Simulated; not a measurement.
**Single-point calculation of RbScS₂**

System: RbScS₂ (R-3m, 4 atoms in the cell).
Method: DFT r2SCAN, scalar-relativistic, plane waves, PAW, no spin polarisation.

The structure derives from an entry of the Crystallography Open Database. Figures and captions count atoms from 1; the log counts them from 0 in places.

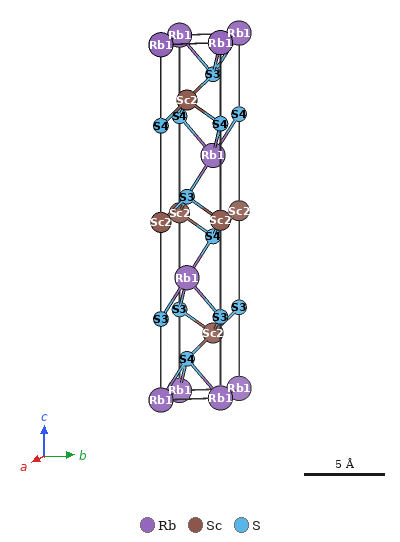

The input geometry (ball-and-stick view of the cell 3 times as large as that of the calculation, set on its symmetry axes, seen slightly off an axis; atoms are numbered from 1 in the order of the input). An atom can appear more than once, as a periodic image.

### The input
```yaml
crystal:
  lattice:
    - [-1.91495, 3.316790694, 0.0]
    - [-3.8299, 0.0, 0.0]
    - [-1.91495, 1.105596898, 7.552]
  atoms:
    - { symbol: Rb, position: [0.0, 0.0, 0.0] }
    - { symbol: Sc, position: [0.5, 0.5, 0.5] }
    - { symbol: S, position: [0.77189, 0.77189, 0.68433] }
    - { symbol: S, position: [0.22811, 0.22811, 0.31567] }
basis:
  ecutwfc: 500
  fft_grid_basis: typed
kpoints:
  mp_grid: { grid: [9, 9, 8] }
hamiltonian:
  xc: r2scan
  pseudopotentials: { kind: paw }
scf:
  occupations: { method: gaussian, width: 0.05 }
output:
  forces: true
  stress: true
  eigenvalues: true
  bader: true
  write_density: true
  volumetric_format: npy
  elf: true
```

Run as:
```bash
dft run input.yaml --threads 1 --pin off --max-ram 2560MiB --backend cpu --events-out ev --progress --plain --runs-dir out
```

### The program's output
```
Warning: crystal.symmetry: narrowed to the stabiliser of the k-point mesh — unitary ops 12 → 4; excluded 8 operations that carry a point of the 9×9×8 mesh (shift [0, 0, 0]) off the mesh (the run samples exactly the mesh kpoints.mp_grid names, as under crystal.symmetry.detect: false, and its converged state has the mesh's symmetry, not the crystal's; ε∞, the Born charges and the force constants of a linear response (`dielectric:` by the response, `phonons.method: dfpt`) are averaged over those of the crystal's operations that the state keeps within a tolerance, where `mesh_tensors`, `unaveraged_element` or `gamma_mean_max_change_ev_ang2` stands beside them; a row that `dielectric.field_direction` solves alone is averaged likewise, with nothing beside; a Γ-centred mesh of equal divisions is mapped onto itself by every operation and keeps the whole group, as does a half-shifted one under kpoints.further_shifts: images)
Engine: dft, aarch64-unknown-linux-gnu
Pseudopotentials: kind: paw
Pseudopotential: Rb, paw, valence charge 9, recommended cutoff 500 eV (meta_gga), Rb.paw
Pseudopotential: Sc, paw, valence charge 11, recommended cutoff 500 eV (meta_gga), Sc.paw
Pseudopotential: S, paw, valence charge 6, recommended cutoff 500 eV (meta_gga), S.paw
Functional definition: r2SCAN
  parameter k0 = 0.174
  parameter k1 = 0.065
  parameter a1 = 4.9479
  exchange = r2scan_x(k0 = k0, k1 = k1, a1 = a1)
  correlation = r2scan_c
Crystal: 4 atoms, lattice volume = 95.933 Å³
Basis set: ecut = 500 eV, 2391 PW (Γ), exchange–correlation on 120×120×240 points (64 copies of the dense FFT grid, shifted against one another)
Bands: 20, of which v1, the nominal top of the filled ones, is band 16 counted from 1 (15 counted from 0)
Symmetry: 4 space group operations
k-points: 185 of 648
Non-local potential: Rb, projectors of the file, l = 0: 3, l = 1: 2, l = 2: 2
Non-local potential: Sc, projectors of the file, l = 0: 3, l = 1: 2, l = 2: 3, l = 3: 1
Non-local potential: S, projectors of the file, l = 0: 2, l = 1: 2, l = 2: 2
PAW form: soft (Blöchl's): semilocal exchange-correlation on the pseudo side does not see the compensation charge
PAW frozen core: Rb, regenerated for the run's functional (the file was generated under x = pbe(κ = 0.804, μ = 0.2195149727645171), c = pbe(β = 0.06672455060314922))
PAW frozen core: Sc, regenerated for the run's functional (the file was generated under x = pbe(κ = 0.804, μ = 0.2195149727645171), c = pbe(β = 0.06672455060314922))
PAW frozen core: S, regenerated for the run's functional (the file was generated under x = pbe(κ = 0.804, μ = 0.2195149727645171), c = pbe(β = 0.06672455060314922))
PAW one-centre angular grid: Rb, 302 points (default); XC on 160 Gauss nodes
PAW one-centre angular grid: Sc, 590 points (default); XC on 160 Gauss nodes
PAW one-centre angular grid: S, 302 points (default); XC on 160 Gauss nodes
Initial density: superposition of atomic densities (neutral atoms: chi_scale 0, normalization atom), corrected by the library's trained network
Initial wavefunctions: pseudopotential atomic-orbital guess
Functional: x = r2scan, c = r2scan; τ floored in thin density (d = 2e-4 eV/Å³)
SCF iter   1: F=—  HF=-7238.165532 eV  |F-HF|=—  |Δ(HF+E_count)|=         —  Δρ=7.66e-3  dr2=7.44e-2  dr2_τ=1.92e-2  ethr=1.77e-3  ⟨swp⟩=6.2  Hψ=20403  notcnv=0
preconditioner: auto → Resta (q_TF=auto, 2.272 Å⁻¹)  ε∞=4.2  [insulator: Δε(μ)=2.262 eV  Ē_g=9.953 eV  σ=0.050 eV  W_gap=1.00  n_scr=22 (ndim 8)  ℏωp=17.8 eV  f_vac=0.015  D(μ)=0.00/eV (n_scr^D=0)  ε∞_Penn≈4.2]
SCF iter   2: F=—  HF=-7238.211348 eV  |F-HF|=—  |Δ(HF+E_count)|=   4.58e-2  Δρ=2.76e-3  dr2=4.42e-3  dr2_τ=8.68e-4  ethr=2.32e-4  ⟨swp⟩=3.0  Hψ=9161  notcnv=0
SCF iter   3: F=—  HF=-7238.211580 eV  |F-HF|=—  |Δ(HF+E_count)|=   2.32e-4  Δρ=1.23e-3  dr2=7.47e-4  dr2_τ=6.60e-5  ethr=1.38e-5  ⟨swp⟩=2.4  Hψ=6111  notcnv=0
SCF iter   4: F=—  HF=-7238.211766 eV  |F-HF|=—  |Δ(HF+E_count)|=   1.86e-4  Δρ=1.23e-4  dr2=1.82e-5  dr2_τ=1.10e-6  ethr=2.34e-6  ⟨swp⟩=2.0  Hψ=6459  notcnv=0
SCF iter   5: F=—  HF=-7238.211771 eV  |F-HF|=—  |Δ(HF+E_count)|=   4.80e-6  Δρ=3.27e-5  dr2=1.53e-6  dr2_τ=8.97e-8  ethr=5.70e-8  ⟨swp⟩=3.0  Hψ=6541  notcnv=0
SCF iter   6: F=-7238.211771 eV  HF=-7238.211771 eV  |F-HF|=3.66e-9  |Δ(HF+E_count)|=   1.50e-9  Δρ=6.08e-6  dr2=6.17e-8  dr2_τ=3.13e-9  ethr=3.13e-10  ⟨swp⟩=4.8  Hψ=18925  notcnv=0
SCF 1 converged in 6 iterations: F = -7238.211771 eV  dr2 = 6.17e-8
  greatest PAW one-centre occupation: 0.998 electrons in one spin orbital (limit 2), on the Sc atom at site 1 (counted from 0), in its partial waves of l = 0
SCF converged after 6 iterations
Free energy (F): -7238.211771 eV
Harris-Foulkes:  -7238.211771 eV  (|F-HF|=3.66e-9)
Internal energy: -7238.211771 eV  (E = F + TS)
E sigma→0 (E₀):  -7238.211771 eV
Fermi energy:    7.288363 eV
--- Per-component energies (eV) ---
  E_band       = -262.009148
  E_kinetic    = 671.090704
  E_local      = -1771.709851  (includes V_loc(G=0)·N_el)
  E_nonlocal   = 306.888149
  E_hartree    = 579.729582
  E_xc         = -412.591804
  E_vxc        = -486.869348  (∫ρ·V_xc dr)
  E_paw        = -4816.601143  (= ΣΔE_a)
  E_vpaw       = -167.139163  (= ΣTr[D̂ρ^β])
  E_aug_tail   = 0.000006  (compensation charges beyond the density's cutoff)
  E_vtau       = 26.268303  (kinetic-family band-sum trace: ∫τ·v_τ [+ j·A + Jᵃ·Aᵃ] dr)
  E_ewald      = -1794.412462
  E_core_change = -0.604953  (= ΣΔE_core)
  E_smearing   = -0.000000  (= −TS)
  E_closure    = 0.000000  (closes the sum)
  Σ components = -7238.211771   (vs F -7238.211771, Δ=0.00e0)
--- Forces (eV/Å), atoms counted from 1 ---
  atom   1  Rb     0.00000000     0.00000000     0.00000000
  atom   2  Sc     0.00000000     0.00000000    -0.00000000
  atom   3  S     -0.00000084     0.00000048     0.00181517
  atom   4  S      0.00000084    -0.00000048    -0.00181517
  max |Σ_I F_I| component: 0.00e0 eV/Å
--- Stress (GPa, compression-positive) ---
        0.826696       0.000007      -0.000000
        0.000007       0.826704       0.000000
       -0.000000       0.000000       0.783451
  P = ⅓ Tr σ = 0.8123 GPa (8.123 kbar)
--- Band table (eV; the first three rows and the last of 185) ---
  k-point 0: bands = ["-44.7774", "-22.4097", "-22.3406", "-22.3406", "-20.9893", "-6.2169", "-5.8508", "-4.2255", "-4.2255", "-3.7890", "2.8444", "4.4456", "4.4456", "5.8807", "6.2235", "6.2235", "9.0931", "9.0931", "9.2263", "10.3707"]
  k-point 1: bands = ["-44.7774", "-22.4098", "-22.3406", "-22.3406", "-20.9893", "-6.2914", "-5.7446", "-4.2255", "-4.2255", "-3.8314", "2.9068", "4.4505", "4.4505", "5.7631", "6.2108", "6.2108", "9.0957", "9.0957", "9.2968", "10.3925"]
  k-point 2: bands = ["-44.7774", "-22.4098", "-22.3406", "-22.3406", "-20.9892", "-6.4040", "-5.5464", "-4.2256", "-4.2256", "-3.9422", "3.0730", "4.4625", "4.4625", "5.4782", "6.1802", "6.1802", "9.1021", "9.1021", "9.4458", "10.4374"]
  k-point 184: bands = ["-44.7717", "-22.4186", "-22.3915", "-22.3643", "-20.8906", "-5.7286", "-5.2743", "-4.6812", "-4.4609", "-4.2592", "2.8745", "3.3074", "4.5362", "4.6086", "4.8325", "4.9015", "8.8930", "10.0247", "10.0766", "10.9062"]
--- Bader charges: 4 sites ---
  site symbol  charge [e]  shift [e]
     0     Rb      0.7937     0.0000
     1     Sc      1.8976     0.0005
     2      S     -1.3457     0.0003
     3      S     -1.3457     0.0003
  estimated error of the sums over rays = 3.6e-4 e
```

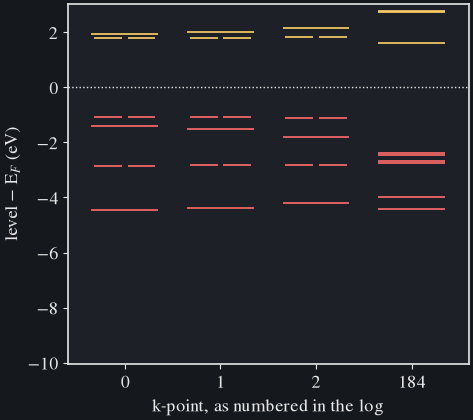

Kohn–Sham levels near the Fermi level (dotted) at the few k-points that the log prints; levels within 0.02 eV of each other stand side by side. Among these points the highest filled and lowest empty levels are 2.67 eV apart; the gap on the full mesh, 2.13 eV, has an edge at a point that isn't printed.

### Results in brief

| quantity | value |
| --- | --- |
| outcome | converged |
| space group (tolerance 0.01 Å) | R-3m (166) |
| electrons treated | 32 |
| free energy | −7238.2118 eV |
| Fermi energy | 7.288 eV |
| gap on the k-point mesh | 2.13 eV |
| pressure | 0.81 GPa |
| largest force (length of the vector) | 0.002 eV/Å |
| hardware | 1 thread of Arm Neoverse N1, 98 GiB of memory available, shared host |
| wall time | 2.1 min |
| peak memory | 0.83 GiB |

### Remarks

Warnings of the run: the k-point mesh lowers the symmetry that the run can use.
